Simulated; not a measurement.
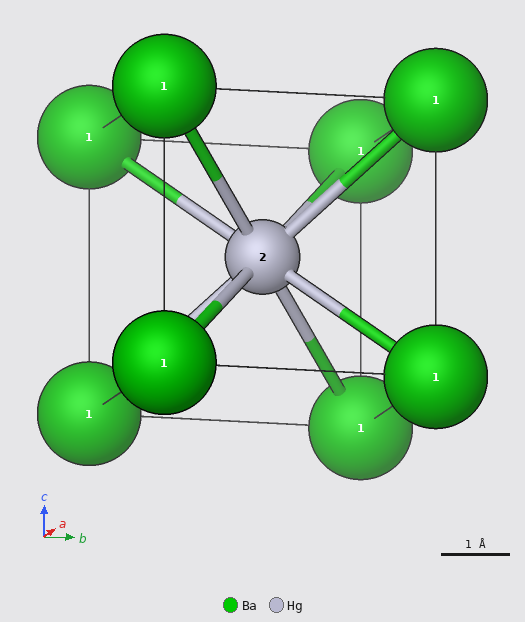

*The input geometry (ball-and-stick view of the cell of the calculation, seen at an oblique angle; atoms are numbered from 1 in the order of the input).*

Near neighbours in the crystal (not all of them lie inside the picture): Ba has 8 Hg at 3.62 Å; Hg has 8 Ba at 3.62 Å.

## Single-point calculation, with input and output: BaHg

The run: single-point calculation of BaHg (2 atoms in the cell). Method and program: DFT PBEsol, scalar-relativistic, plane waves, PAW, no spin polarisation.

The structure derives from a Materials Project entry. Figures and captions count atoms from 1; the log counts them from 0 in places.

## Input
```yaml
crystal:
  lattice:
    - [4.17876004, 0.0, 0.0]
    - [0.0, 4.17876004, 0.0]
    - [0.0, 0.0, 4.17876004]
  atoms:
    - { symbol: Ba, position: [0.0, 0.0, 0.0] }
    - { symbol: Hg, position: [0.5, 0.5, 0.5] }
basis:
  ecutwfc: 420
  fft_grid_basis: typed
kpoints:
  mp_grid: { grid: [8, 8, 8] }
hamiltonian:
  xc: pbesol
  pseudopotentials: { kind: paw }
scf:
  occupations: { method: gaussian, width: 0.05 }
output:
  forces: true
  stress: true
  eigenvalues: true
  bader: true
  write_density: true
  volumetric_format: npy
```

Run as:
```bash
dft run input.yaml --threads 1 --pin off --max-ram 2560MiB --backend cpu --events-out ev --progress --plain --runs-dir out
```

## The program's output
```
Engine: dft, aarch64-unknown-linux-gnu
Pseudopotentials: kind: paw
Pseudopotential: Ba, paw, valence charge 10, recommended cutoff 420 eV (normal), Ba.paw
Pseudopotential: Hg, paw, valence charge 20, recommended cutoff 420 eV (normal), Hg.paw
Functional definition: PBEsol
  exchange = pbesol_x
  correlation = pbesol_c
Crystal: 2 atoms, lattice volume = 72.970 Å³
Basis set: ecut = 420 eV, 1365 PW (Γ), exchange–correlation on 60×60×60 points (8 copies of the dense FFT grid, shifted against one another)
Bands: 19, of which v1, the nominal top of the filled ones, is band 15 counted from 1 (14 counted from 0)
Symmetry: 48 space group operations
Space group: Pm-3m (ITA 221), of the structure as read, at distance tolerance 4.2e-5 Å
k-points: 35 of 512
Non-local potential: Ba, projectors of the file, l = 0: 3, l = 1: 2, l = 2: 2, l = 3: 2
Non-local potential: Hg, projectors of the file, l = 0: 3, l = 1: 2, l = 2: 2, l = 3: 1
PAW form: soft (Blöchl's): semilocal exchange-correlation on the pseudo side does not see the compensation charge
PAW frozen core: Ba, regenerated for the run's functional, and the local potential with it (the file was generated under x = pbe(κ = 0.804, μ = 0.2195149727645171), c = pbe(β = 0.06672455060314922))
PAW frozen core: Hg, regenerated for the run's functional, and the local potential with it (the file was generated under x = pbe(κ = 0.804, μ = 0.2195149727645171), c = pbe(β = 0.06672455060314922))
PAW one-centre angular grid: Ba, 194 points (default); XC on 64 Gauss nodes
PAW one-centre angular grid: Hg, 590 points (default); XC on 64 Gauss nodes
Initial density: superposition of atomic densities (neutral atoms: chi_scale 0, normalization atom), corrected by the library's trained network
Initial wavefunctions: pseudopotential atomic-orbital guess
Functional: x = pbesol(κ = 0.804, μ = 0.12345679012345678), c = pbesol(β = 0.046)
SCF iter   1: F=—  HF=-19531.731085 eV  |F-HF|=—  |Δ(HF+E_count)|=         —  Δρ=1.81e-3  dr2=2.73e-3  ethr=1.77e-3  ⟨swp⟩=7.7  Hψ=3929  notcnv=0
preconditioner: auto → Resta (q_TF=auto, 2.353 Å⁻¹)  ε∞=4.6  [insulator: Δε(μ)=0.095 eV  Ē_g=10.203 eV  σ=0.050 eV  W_gap=0.72  n_scr=18 (ndim 8)  ℏωp=19.4 eV  f_vac=0.000  D(μ)=1.41/eV (n_scr^D=6)  ε∞_Penn≈4.6]
SCF iter   2: F=—  HF=-19531.730103 eV  |F-HF|=—  |Δ(HF+E_count)|=   9.82e-4  Δρ=1.03e-3  dr2=9.52e-4  ethr=9.10e-6  ⟨swp⟩=2.9  Hψ=1490  notcnv=0
SCF iter   3: F=—  HF=-19531.729841 eV  |F-HF|=—  |Δ(HF+E_count)|=   2.62e-4  Δρ=1.37e-4  dr2=2.59e-5  ethr=3.17e-6  ⟨swp⟩=2.1  Hψ=1024  notcnv=0  defer=2
SCF iter   4: F=—  HF=-19531.729844 eV  |F-HF|=—  |Δ(HF+E_count)|=   2.94e-6  Δρ=4.90e-5  dr2=1.14e-6  ethr=8.65e-8  ⟨swp⟩=2.0  Hψ=1171  notcnv=0  defer=1
SCF iter   5: F=—  HF=-19531.729844 eV  |F-HF|=—  |Δ(HF+E_count)|=   1.70e-7  Δρ=1.82e-5  dr2=1.61e-7  ethr=3.80e-9  ⟨swp⟩=2.1  Hψ=1116  notcnv=0  defer=2
SCF iter   6: F=-19531.729844 eV  HF=-19531.729844 eV  |F-HF|=2.99e-9  |Δ(HF+E_count)|=   2.28e-8  Δρ=3.18e-6  dr2=9.66e-9  ethr=3.33e-10  ⟨swp⟩=7.7  Hψ=3427  notcnv=0
SCF 1 converged in 6 iterations: F = -19531.729844 eV  dr2 = 9.66e-9
  greatest PAW one-centre occupation: 1.000 electrons in one spin orbital (limit 2), on the Hg atom at site 1 (counted from 0), in its partial waves of l = 0
SCF converged after 6 iterations
Free energy (F): -19531.729844 eV
Harris-Foulkes:  -19531.729844 eV  (|F-HF|=2.99e-9)
Internal energy: -19531.728086 eV  (E = F + TS)
E sigma→0 (E₀):  -19531.728965 eV
Entropy (-TS):   -0.001757 eV (-0.879 meV/atom)
Fermi energy:    9.967084 eV
--- Per-component energies (eV) ---
  E_band       = -531.017263
  E_kinetic    = 772.106082
  E_local      = -3669.929640  (includes V_loc(G=0)·N_el)
  E_nonlocal   = 133.202696
  E_hartree    = 1555.832333
  E_xc         = -385.591081
  E_vxc        = -397.007129  (∫ρ·V_xc dr)
  E_paw        = -14940.878661  (= ΣΔE_a)
  E_vpaw       = -481.058072  (= ΣTr[D̂ρ^β])
  E_aug_tail   = 0.000887  (compensation charges beyond the density's cutoff)
  E_ewald      = -2996.950786
  E_core_change = 0.480084  (= ΣΔE_core)
  E_smearing   = -0.001757  (= −TS)
  E_closure    = 0.000000  (closes the sum)
  Σ components = -19531.729844   (vs F -19531.729844, Δ=0.00e0)
--- Forces (eV/Å), atoms counted from 1 ---
  atom   1  Ba    -0.00000000     0.00000000    -0.00000000
  atom   2  Hg     0.00000000     0.00000000     0.00000000
  max |Σ_I F_I| component: 6.28e-29 eV/Å
--- Stress (GPa, compression-positive) ---
       -1.549995      -0.000000       0.000000
        0.000000      -1.549995       0.000000
        0.000000       0.000000      -1.549995
  P = ⅓ Tr σ = -1.5500 GPa (-15.500 kbar)
--- Band table (eV; the first three rows and the last of 35) ---
  k-point 0: bands = ["-105.2447", "-53.6106", "-53.6106", "-53.6106", "-18.3987", "-3.3975", "-3.3975", "-3.3975", "2.8044", "2.8044", "3.0228", "3.0228", "3.0228", "3.8508", "10.8100", "10.8100", "13.5945", "13.5945", "13.5945"]
  k-point 1: bands = ["-105.2447", "-53.6107", "-53.6106", "-53.6106", "-18.3937", "-3.4858", "-3.3925", "-3.3925", "2.8114", "2.8441", "3.0223", "3.0223", "3.0255", "4.0412", "10.7289", "10.8292", "12.9777", "13.0376", "13.0376"]
  k-point 2: bands = ["-105.2447", "-53.6108", "-53.6106", "-53.6106", "-18.3817", "-3.6881", "-3.3804", "-3.3804", "2.8284", "2.9385", "3.0216", "3.0216", "3.0319", "4.5607", "9.8908", "10.8782", "12.2782", "12.2782", "13.1188"]
  k-point 34: bands = ["-105.2447", "-53.6109", "-53.6109", "-53.6109", "-18.3015", "-3.7765", "-3.7765", "-3.7765", "3.0057", "3.0057", "3.0057", "3.2124", "3.2124", "6.9623", "8.7888", "8.7888", "8.7888", "15.4355", "15.4355"]
--- Bader charges: 2 sites ---
  site symbol  charge [e]  shift [e]
     0     Ba      1.0620     0.0000
     1     Hg     -1.0620     0.0000
  estimated error of the sums over rays = 1.5e-4 e
```

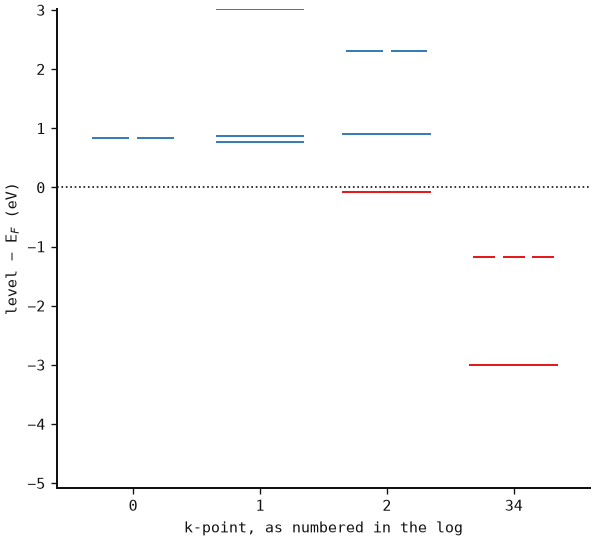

*Kohn–Sham levels near the Fermi level (dotted) at the few k-points that the log prints; levels within 0.02 eV of each other stand side by side.*

The system is metallic on the full mesh.

## Summary

- outcome: converged
- space group (tolerance 0.01 Å): Pm-3m (221)
- electrons treated: 30
- free energy: −19531.7298 eV
- Fermi energy: 9.967 eV
- gap on the k-point mesh: none (metallic)
- pressure: −1.55 GPa
- largest force (length of the vector): under 0.001 eV/Å
- hardware: 1 thread of Arm Neoverse N1, 98 GiB of memory available, shared host
- wall time: 17 s
- peak memory: 0.33 GiB

## Remarks

Spin–orbit coupling is left out, which matters for Hg.
